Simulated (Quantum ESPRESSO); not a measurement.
# IrO2: valence-band photoemission, part 3 of 22

Aim: the valence spectrum of IrO2 from He I to hard X-rays, and which orbitals make each feature.

From the literature, measured:
- Band energy, d-band center of the valence band photoemission spectrum relative to the Fermi level: -2.78 eV (valence band photoemission, background-corrected; rutile Ir oxide reference; Centroid computed from the measured valence band spectrum; occupied states only, includes O 2p contribution, depends on background and integration range). “Sub-10-nm-sized Au@AuxIr1−x metal-core/alloy-shell nanoparticles as highly durable catalysts for acidic water splitting”, 2024, pmc:10914371.
- Spin–orbit splitting, Ir 4f core level splitting (4f5/2 - 4f7/2), approximate: 3 eV (XPS, monochromatic Al K-alpha; sintered polycrystalline pellet, fractured in vacuum; core-level 4f splitting from peak positions, not a valence band splitting). “Anomalies in the electronic structure of a 5d transition metal oxide, IrO2”, 2021, arxiv:2109.12330.

Quantum ESPRESSO 7.5; DFT, PBE, plane waves, ultrasoft GBRV pseudopotentials, scalar-relativistic (the session's first sound run).

So far. Step 2 (The base run: self-consistent run): The run ends at a pressure of 5.84 GPa, with forces up to 0.087 eV/Å.

### Step 4. Projected DOS and spectra

projwfc.x splits the states by atom and shell, which the spectra need, since each shell has its own cross section.

Contents of projwfc.in:

```
&projwfc
  prefix = 'pes'
  outdir = './tmp'
  filpdos = 'pes'
  ngauss = 0
  degauss = 0.00735
  DeltaE = 0.05
  Emin = -15.97
  Emax = 26.03
/
```

The run is started by

```
> OMP_NUM_THREADS=1 mpirun -n 4 projwfc.x -nk 4 -in projwfc.in > projwfc.out
```

The log of the run:

```text
[banner, memory and clock lines left out]
Program PROJWFC v.7.5 starts

          URL

     ./tmp/pes.save/

     IMPORTANT: XC functional enforced from input :
     Exchange-correlation= PBE
                           (   1   4   3   4   0   0   0)
     Any further DFT definition will be discarded
     Please, verify this is what you really want

     G-vector sticks info

     Check: negative core charge=   -0.000002

     negative rho (up, down):  3.108E-01 3.108E-01

     Gaussian broadening (read from input): ngauss,degauss=   0    0.007350

     Calling projwave ....

  Problem Sizes
  natomwfc =           40
  nbnd     =           44
  nkstot   =          294
  npwx     =         1868
  nkb      =           94

     Atomic states used for projection
     (read from pseudopotential files):

     state #   1: atom   1 (Ir ), wfc  1 (l=1 m= 1)
     state #   2: atom   1 (Ir ), wfc  1 (l=1 m= 2)
     state #   3: atom   1 (Ir ), wfc  1 (l=1 m= 3)
     state #   4: atom   1 (Ir ), wfc  2 (l=2 m= 1)
     state #   5: atom   1 (Ir ), wfc  2 (l=2 m= 2)
     state #   6: atom   1 (Ir ), wfc  2 (l=2 m= 3)
     state #   7: atom   1 (Ir ), wfc  2 (l=2 m= 4)
     state #   8: atom   1 (Ir ), wfc  2 (l=2 m= 5)
     state #   9: atom   1 (Ir ), wfc  3 (l=0 m= 1)
     state #  10: atom   1 (Ir ), wfc  4 (l=1 m= 1)
     state #  11: atom   1 (Ir ), wfc  4 (l=1 m= 2)
     state #  12: atom   1 (Ir ), wfc  4 (l=1 m= 3)
     state #  13: atom   2 (Ir1), wfc  1 (l=1 m= 1)
     state #  14: atom   2 (Ir1), wfc  1 (l=1 m= 2)
     state #  15: atom   2 (Ir1), wfc  1 (l=1 m= 3)
     state #  16: atom   2 (Ir1), wfc  2 (l=2 m= 1)
     state #  17: atom   2 (Ir1), wfc  2 (l=2 m= 2)
     state #  18: atom   2 (Ir1), wfc  2 (l=2 m= 3)
     state #  19: atom   2 (Ir1), wfc  2 (l=2 m= 4)
     state #  20: atom   2 (Ir1), wfc  2 (l=2 m= 5)
     state #  21: atom   2 (Ir1), wfc  3 (l=0 m= 1)
     state #  22: atom   2 (Ir1), wfc  4 (l=1 m= 1)
     state #  23: atom   2 (Ir1), wfc  4 (l=1 m= 2)
     state #  24: atom   2 (Ir1), wfc  4 (l=1 m= 3)
     state #  25: atom   3 (O  ), wfc  1 (l=0 m= 1)
     state #  26: atom   3 (O  ), wfc  2 (l=1 m= 1)
     state #  27: atom   3 (O  ), wfc  2 (l=1 m= 2)
     state #  28: atom   3 (O  ), wfc  2 (l=1 m= 3)
     state #  29: atom   4 (O  ), wfc  1 (l=0 m= 1)
     state #  30: atom   4 (O  ), wfc  2 (l=1 m= 1)
     state #  31: atom   4 (O  ), wfc  2 (l=1 m= 2)
     state #  32: atom   4 (O  ), wfc  2 (l=1 m= 3)
     state #  33: atom   5 (O  ), wfc  1 (l=0 m= 1)
     state #  34: atom   5 (O  ), wfc  2 (l=1 m= 1)
     state #  35: atom   5 (O  ), wfc  2 (l=1 m= 2)
     state #  36: atom   5 (O  ), wfc  2 (l=1 m= 3)
     state #  37: atom   6 (O  ), wfc  1 (l=0 m= 1)
     state #  38: atom   6 (O  ), wfc  2 (l=1 m= 1)
     state #  39: atom   6 (O  ), wfc  2 (l=1 m= 2)
     state #  40: atom   6 (O  ), wfc  2 (l=1 m= 3)

 k =   0.0000000000  0.0000000000  0.0000000000
==== e(   1) =   -36.32005 eV ====
     psi = 0.487*[#   2]+0.487*[#   3]+0.004*[#  14]+0.004*[#  15]+0.002*[#  27]
          +0.002*[#  28]+0.002*[#  35]+0.002*[#  36]+0.002*[#  23]+0.002*[#  24]
          +0.002*[#  25]+0.002*[#  33]
    |psi|^2 = 1.000
==== e(   2) =   -36.31998 eV ====
     psi = 0.487*[#  14]+0.487*[#  15]+0.004*[#   2]+0.004*[#   3]+0.002*[#  31]
          +0.002*[#  32]+0.002*[#  39]+0.002*[#  40]+0.002*[#  11]+0.002*[#  12]
          +0.002*[#  29]+0.002*[#  37]
    |psi|^2 = 1.000
==== e(   3) =   -36.19298 eV ====
     psi = 0.486*[#  13]+0.485*[#   1]+0.008*[#  10]+0.008*[#  22]+0.003*[#  26]
          +0.003*[#  30]+0.003*[#  34]+0.003*[#  38]
    |psi|^2 = 1.000
==== e(   4) =   -36.17657 eV ====
     psi = 0.488*[#   1]+0.487*[#  13]+0.010*[#  10]+0.010*[#  22]+0.001*[#  26]
          +0.001*[#  30]+0.001*[#  34]+0.001*[#  38]
    |psi|^2 = 1.000
==== e(   5) =   -36.06479 eV ====
     psi = 0.490*[#   2]+0.490*[#   3]+0.003*[#  14]+0.003*[#  15]+0.003*[#  23]
          +0.003*[#  24]+0.002*[#  29]+0.002*[#  37]
    |psi|^2 = 1.000
==== e(   6) =   -36.06468 eV ====
     psi = 0.490*[#  14]+0.490*[#  15]+0.003*[#   2]+0.003*[#   3]+0.003*[#  11]
          +0.003*[#  12]+0.002*[#  25]+0.002*[#  33]
    |psi|^2 = 1.000
==== e(   7) =    -7.13313 eV ====
     psi = 0.174*[#   9]+0.174*[#  21]+0.160*[#  25]+0.160*[#  29]+0.160*[#  33]
          +0.160*[#  37]+0.003*[#   4]+0.003*[#  16]
    |psi|^2 = 0.997
==== e(   8) =    -5.93081 eV ====
     psi = 0.190*[#  25]+0.190*[#  29]+0.190*[#  33]+0.190*[#  37]+0.055*[#   4]
          +0.055*[#  16]+0.053*[#   8]+0.053*[#  20]+0.010*[#   9]+0.010*[#  21]

    |psi|^2 = 1.000
==== e(   9) =    -4.84673 eV ====
     psi = 0.420*[#  29]+0.420*[#  37]+0.044*[#  11]+0.044*[#  12]+0.031*[#  23]
          +0.031*[#  24]+0.002*[#   2]+0.002*[#   3]+0.002*[#  14]+0.002*[#  15]

    |psi|^2 = 0.998
==== e(  10) =    -4.84672 eV ====
     psi = 0.420*[#  25]+0.420*[#  33]+0.044*[#  23]+0.044*[#  24]+0.031*[#  11]
          +0.031*[#  12]+0.002*[#  14]+0.002*[#  15]+0.002*[#   2]+0.002*[#   3]

    |psi|^2 = 0.998
==== e(  11) =     4.22682 eV ====
     psi = 0.085*[#   8]+0.085*[#  20]+0.080*[#  27]+0.080*[#  28]+0.080*[#  31]
          +0.080*[#  32]+0.080*[#  35]+0.080*[#  36]+0.080*[#  39]+0.080*[#  40]
          +0.050*[#   9]+0.050*[#  21]+0.040*[#   4]+0.040*[#  16]+0.001*[#  25]
          +0.001*[#  29]+0.001*[#  33]+0.001*[#  37]
    |psi|^2 = 0.998
==== e(  12) =     4.45213 eV ====
     psi = 0.192*[#   4]+0.192*[#  16]+0.062*[#  27]+0.062*[#  28]+0.062*[#  31]
          +0.062*[#  32]+0.062*[#  35]+0.062*[#  36]+0.062*[#  39]+0.062*[#  40]
          +0.056*[#   8]+0.056*[#  20]
    |psi|^2 = 0.998
==== e(  13) =     6.08246 eV ====
     psi = 0.258*[#  30]+0.258*[#  38]+0.217*[#   5]+0.217*[#   6]+0.024*[#  17]
          +0.024*[#  18]
    |psi|^2 = 0.999
==== e(  14) =     6.08250 eV ====
     psi = 0.258*[#  26]+0.258*[#  34]+0.217*[#  17]+0.217*[#  18]+0.024*[#   5]
          +0.024*[#   6]
    |psi|^2 = 0.999
==== e(  15) =     6.15049 eV ====
     psi = 0.227*[#   7]+0.227*[#  19]+0.068*[#  27]+0.068*[#  28]+0.068*[#  31]
          +0.068*[#  32]+0.068*[#  35]+0.068*[#  36]+0.068*[#  39]+0.068*[#  40]

    |psi|^2 = 0.996
==== e(  16) =     8.89661 eV ====
     psi = 0.231*[#  26]+0.231*[#  30]+0.231*[#  34]+0.231*[#  38]+0.034*[#  10]
          +0.034*[#  22]+0.003*[#   1]+0.003*[#  13]
    |psi|^2 = 0.997
[...]
+0.096*[#  28]+0.096*[#  35]+0.096*[#  36]+0.042*[#  23]+0.042*[#  24]
          +0.003*[#  29]+0.003*[#  37]+0.003*[#  14]+0.003*[#  15]+0.001*[#  11]
          +0.001*[#  12]
[...]
+0.096*[#  32]+0.096*[#  39]+0.096*[#  40]+0.042*[#  11]+0.042*[#  12]
[...]
+0.002*[#  11]+0.002*[#  12]
[...]
+0.002*[#  23]+0.002*[#  24]
[...]
+0.001*[#  13]
[...]
+0.019*[#   5]+0.019*[#   6]+0.001*[#  30]+0.001*[#  38]
[...]
+0.019*[#  17]+0.019*[#  18]+0.001*[#  26]+0.001*[#  34]
[...]
+0.003*[#   9]+0.003*[#  21]
[...]
+0.004*[#  33]+0.004*[#  37]+0.003*[#  10]+0.003*[#  22]
[...]
+0.023*[#  39]+0.023*[#  40]+0.001*[#  23]+0.001*[#  24]
[...]
+0.023*[#  35]+0.023*[#  36]+0.001*[#  11]+0.001*[#  12]
[...]
+0.005*[#  39]+0.005*[#  40]
[...]
+0.002*[#  24]
[...]
+0.002*[#  12]
[...]
+0.001*[#  39]+0.001*[#  40]
[...]
+0.001*[#  25]+0.001*[#  29]+0.001*[#  33]+0.001*[#  37]
[...]
psi = 0.014*[#   7]+0.014*[#  19]
[...]
+0.001*[#  37]+0.001*[#  38]+0.001*[#   4]+0.001*[#  16]
[...]
+0.006*[#  13]
[...]
+0.003*[#  15]
[...]
k =   0.0000000000  0.0000000000  0.2377160767
[...]
+0.001*[#  22]
[...]
+0.005*[#  22]
[...]
+0.002*[#  38]
[...]
+0.002*[#  39]+0.002*[#  40]+0.001*[#   1]+0.001*[#  13]
[...]
+0.006*[#  34]+0.006*[#  38]+0.005*[#  10]+0.005*[#  22]
[...]
+0.020*[#  26]+0.020*[#  30]+0.020*[#  34]+0.020*[#  38]
[...]
psi = 0.001*[#   9]+0.001*[#  21]
[...]
psi = 0.012*[#   7]+0.012*[#  19]
[...]
+0.003*[#  34]+0.003*[#  38]+0.001*[#   8]+0.001*[#  20]
[...]
k =   0.0000000000  0.0000000000  0.3565741151
[...]
psi = 0.494*[#   1]+0.492*[#  13]+0.002*[#   9]+0.002*[#  21]
[...]
+0.002*[#   1]+0.002*[#  13]+0.001*[#   9]+0.001*[#  21]
[...]
psi = 0.002*[#   9]+0.002*[#  21]
[...]
psi = 0.010*[#   7]+0.010*[#  19]
[...]
k =   0.0000000000  0.0000000000  0.4754321535
[...]
psi = 0.493*[#   1]+0.491*[#  13]+0.002*[#   9]+0.002*[#  21]
[...]
psi = 0.003*[#   9]+0.003*[#  21]
[...]
psi = 0.001*[#  10]+0.001*[#  22]
[...]
psi = 0.007*[#   7]+0.007*[#  19]
[...]
k =   0.0000000000  0.0000000000  0.5942901919
[...]
psi = 0.002*[#  10]+0.002*[#  22]
[...]
psi = 0.004*[#   7]+0.004*[#  19]
[...]
k =   0.0000000000  0.0000000000 -0.7131482302
[...]
psi = 0.010*[#  10]+0.001*[#  29]+0.001*[#  37]
[...]
psi = 0.010*[#  22]+0.001*[#  25]+0.001*[#  33]
[...]
k =   0.0000000000  0.1250000000  0.0000000000
[...]
psi = 0.001*[#  10]+0.001*[#  22]
[...]
k =   0.0000000000  0.1250000000  0.1188580384
[...]
psi = 0.473*[#   2]+0.473*[#   3]+0.018*[#  14]+0.018
[... cut ...]
  16]+0.186*[#   8]+0.096*[#  29]+0.096*[#  37]+0.082*[#  20]
[...]
psi = 0.002*[#  21]+0.001*[#  11]+0.001*[#  12]
[...]
psi = 0.005*[#  23]+0.005*[#  24]
[...]
+0.001*[#  33]
[...]
+0.003*[#  15]
[...]
+0.003*[#   1]
[...]
psi = 0.002*[#   5]+0.002*[#   6]
[...]
k =  -0.3750000000  0.3750000000 -0.1188580384
[...]
+0.001*[#  25]+0.001*[#  33]
[...]
+0.003*[#  14]+0.003*[#  15]
[...]
+0.002*[#  29]+0.002*[#  37]
[...]
+0.001*[#  10]+0.001*[#  30]+0.001*[#  38]
[...]
+0.002*[#  23]+0.002*[#  24]
[...]
+0.001*[#  18]
[...]
+0.002*[#  11]+0.002*[#  12]
[...]
+0.002*[#   6]
[...]
+0.002*[#  17]+0.002*[#  18]+0.002*[#  21]+0.001*[#  13]
[...]
+0.012*[#  12]+0.003*[#  29]+0.003*[#  37]
[...]
+0.003*[#   7]
[...]
+0.004*[#  34]+0.004*[#   9]+0.002*[#  10]
[...]
+0.002*[#  11]+0.002*[#  12]+0.002*[#  29]+0.002*[#  37]
[...]
+0.004*[#  17]+0.004*[#  18]+0.002*[#  23]+0.002*[#  24]
[...]
+0.002*[#  23]+0.002*[#  24]+0.002*[#  11]+0.002*[#  12]
[...]
+0.002*[#  22]+0.001*[#  11]+0.001*[#  12]
[...]
+0.001*[#  23]+0.001*[#  24]+0.001*[#  30]+0.001*[#  38]
[...]
+0.001*[#  11]+0.001*[#  12]
[...]
+0.002*[#  31]+0.002*[#  32]+0.002*[#  39]+0.002*[#  40]
[...]
+0.003*[#  18]+0.001*[#   4]
[...]
+0.004*[#  40]+0.003*[#   5]+0.003*[#   6]
[...]
+0.003*[#  26]+0.003*[#  34]+0.002*[#   8]
[...]
psi = 0.102*[#   9]+0.023*[#  23]+0.023*[#  24]+0.007*[#  11]+0.007*[#  12]
[...]
+0.001*[#   4]
[...]
psi = 0.003*[#  22]+0.002*[#  21]+0.001*[#  23]+0.001*[#  24]
[...]
psi = 0.364*[#   9]+0.057*[#  23]+0.057*[#  24]+0.029*[#  11]+0.029*[#  12]
[...]
+0.005*[#  20]+0.004*[#   4]+0.003*[#   8]
    |psi|^2 = 0.749
==== e(  39) =    26.50495 eV ====
     psi = 0.009*[#  23]+0.009*[#  24]+0.003*[#  11]+0.003*[#  12]
    |psi|^2 = 0.029
==== e(  40) =    26.65674 eV ====
     psi = 0.018*[#  11]+0.018*[#  12]+0.012*[#  23]+0.012*[#  24]+0.010*[#  22]
[...]
+0.001*[#  26]+0.001*[#  33]+0.001*[#  34]
    |psi|^2 = 0.091
==== e(  41) =    28.33073 eV ====
     psi = 0.205*[#  11]+0.205*[#  12]+0.153*[#  21]+0.073*[#  23]+0.073*[#  24]
          +0.030*[#  10]+0.030*[#   9]+0.009*[#  27]+0.009*[#  28]+0.009*[#  35]
          +0.009*[#  36]+0.004*[#  31]+0.004*[#  32]+0.004*[#  39]+0.004*[#  40]
          +0.002*[#   2]+0.002*[#   3]+0.002*[#  14]+0.002*[#  15]+0.001*[#  22]
          +0.001*[#   4]+0.001*[#  25]+0.001*[#  26]+0.001*[#  33]+0.001*[#  34]

    |psi|^2 = 0.842
==== e(  42) =    29.32703 eV ====
     psi = 0.242*[#  23]+0.242*[#  24]+0.153*[#  11]+0.153*[#  12]+0.006*[#  31]
          +0.006*[#  32]+0.006*[#  39]+0.006*[#  40]+0.003*[#  14]+0.003*[#  15]
          +0.003*[#   2]+0.003*[#   3]+0.003*[#  27]+0.003*[#  28]+0.003*[#  35]
          +0.003*[#  36]
    |psi|^2 = 0.841
==== e(  43) =    30.96065 eV ====
     psi = 0.605*[#  22]+0.050*[#  10]+0.023*[#  21]+0.011*[#  13]+0.011*[#  26]
          +0.011*[#  34]+0.008*[#   9]+0.003*[#  25]+0.003*[#  33]
    |psi|^2 = 0.728
==== e(  44) =    31.87522 eV ====
     psi = 0.615*[#  10]+0.041*[#  22]+0.015*[#  23]+0.015*[#  24]+0.012*[#   1]
          +0.011*[#  30]+0.011*[#  38]+0.011*[#  11]+0.011*[#  12]+0.007*[#   9]
          +0.002*[#  29]+0.002*[#  37]+0.002*[#  26]+0.002*[#  34]
    |psi|^2 = 0.764

 k =  -0.3750000000  0.3750000000 -0.2377160767
==== e(   1) =   -36.31862 eV ====
     psi = 0.487*[#  14]+0.487*[#  15]+0.004*[#  11]+0.004*[#  12]+0.004*[#   2]
          +0.004*[#   3]+0.002*[#  31]+0.002*[#  32]+0.002*[#  39]+0.002*[#  40]
          +0.001*[#  29]+0.001*[#  37]
    |psi|^2 = 1.000
==== e(   2) =   -36.31806 eV ====
     psi = 0.487*[#   2]+0.487*
```

Elapsed: 3.7 s, on 4 MPI ranks of Arm Neoverse V2, shared host; 16 s of CPU time.

Numbers from this step:

```yaml
zero_of_energy: Fermi level
share_of_occupied_states_in_no_projected_shell: 0.0023 of the occupied states in the window
dos_at_the_fermi_level: 2.595 states/eV/cell
```

The DOS has structure finer than the step of the table below, so its rows give means over 2.5 eV, whole bins alone (the curve runs from -22.8 to 12.0 eV). Peaks (eV: height): total -19.33: 10.9, -7.93: 12.3, -1.73: 9.65, 10.07: 18.8; O 2p -8.43: 2.97, -7.93: 6.91, -5.63: 4.17, -5.33: 4.10; Ir 5d -7.93: 4.8, -1.73: 7.92, -0.23: 1.86, 3.57: 1.77; Ir 6p -19.93: 0.586, -19.33: 1.40, 9.37: 1.65, 10.97: 0.965; Ir 6s -8.43: 0.260, 10.67: 1.15, 10.97: 1.56, 11.37: 1.05.

The DOS by E, zero at the Fermi level; means over each step; values in states/eV/cell:

```
E (eV)    total     O 2p   Ir 5d    Ir 6p    Ir 6s     O 2s
 -20.0     3.20  0.00869   0.266    0.404    0.119     2.39
 -17.5  0.00156        0  1.6e-5   2.5e-4        0  0.00129
 -15.0        0        0       0        0        0        0
 -12.5        0        0       0        0        0        0
 -10.0    0.538    0.317   0.180  0.00801   0.0276  0.00476
  -7.5     3.98     2.39    1.30    0.129    0.114   0.0385
  -5.0     4.13     2.93   0.967    0.139   0.0424   0.0476
  -2.5     3.60     1.30    2.20   0.0348   0.0376   0.0199
   0.0     2.23    0.848    1.29   0.0374  0.00695   0.0254
   2.5     2.13    0.617    1.19   0.0464   0.0157    0.223
   5.0     1.09    0.452   0.496   0.0349   0.0384   0.0526
   7.5    0.712    0.130  0.0225    0.291    0.115    0.135
  10.0     3.73    0.257  0.0232    0.944    0.600    0.147
```

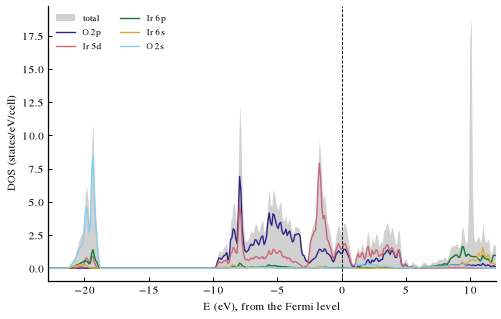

DOS, plotted against E.

Sums over each group's atoms; a table of it gives point samples, which can step over narrow peaks. Table of DOS of the group by E, zero at the Fermi level; values in states/eV:

```
E (eV)  O3: O 2p  Ir1: Ir 5d  Ir1: Ir 6p  Ir1: Ir 6s  O3: O 2s
 -22.5         0           0           0           0         0
 -20.0    0.0207       0.445       0.539       0.237      3.17
 -17.5         0           0           0           0         0
 -15.0         0           0           0           0         0
 -12.5         0           0           0           0         0
 -10.0   0.00158      6.9e-4      2.1e-6      2.3e-4    1.3e-5
  -7.5      1.50       0.817      0.0959      0.0575    0.0215
  -5.0      3.16        1.17       0.157      0.0266    0.0383
  -2.5     0.485        1.22     0.00790      0.0163   0.00630
   0.0      1.14        1.49      0.0486     0.00844    0.0123
   2.5     0.611        1.23      0.0485      0.0259     0.260
   5.0     0.241       0.257      0.0307      0.0422    0.0473
   7.5     0.116      0.0208       0.214       0.107     0.126
  10.0     0.227      0.0198       0.939       0.585     0.146
```

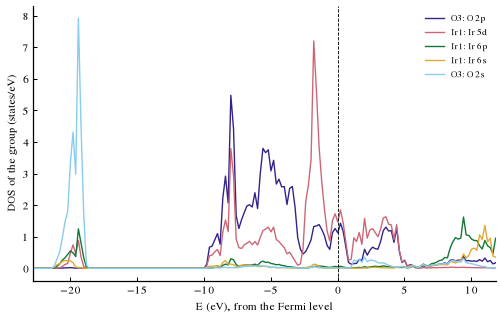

DOS of the group, plotted against E.

This run's widths, added to any smearing of the DOS itself: Gaussian 0.35 eV, Lorentzian 0.05 eV plus 0.08 an eV of depth. Table of intensity by binding energy, zero at the Fermi level; values in % of the maximum within 13 eV:

```
binding energy (eV)  21.2 eV  60 eV  400 eV  1486.7 eV  5414.7 eV
                  0     22.2   23.6    21.7       17.5       17.3
                  2     72.8   73.2    72.8       71.8       71.7
                  4     39.9   47.2    37.3       15.6       14.5
                  6     42.5   49.7    41.6       19.6       18.6
                  8     57.0   64.1    54.5       33.3       32.5
                 10     6.99   8.05    7.42       4.13       3.99
                 12        -   1.67    2.37      0.995      0.883
                 14        -   1.08    2.66      0.853      0.671
                 16        -   1.37    5.33       1.45       1.03
                 18        -   4.70    23.0       5.84       3.93
                 20        -   14.8    73.2       18.8       12.9
                 22        -   2.56    12.5       3.21       2.24
```

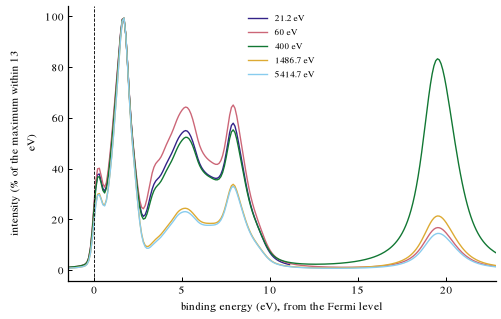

Intensity against binding energy.

(Part 3 of 22 ends here.)

[Logs are printed without paths, hosts, clocks, repeated set-up lines and the standing remarks that a program may print on its own settings, such as how far it seeks lower states.]

[Hosts, paths, dates, database ids (printed as entryN), source tags and the programs' standing remarks are cut or masked in the printed files.]

[Maps of the electrostatic potential energy from the unnamed code leave out the sawtooth potential of an applied field or a dipole correction, so their vacuum need not be flat; work functions include it.]

[Peak lists hold at most the 14 tallest peaks of each spectrum; further lines can be left out.]
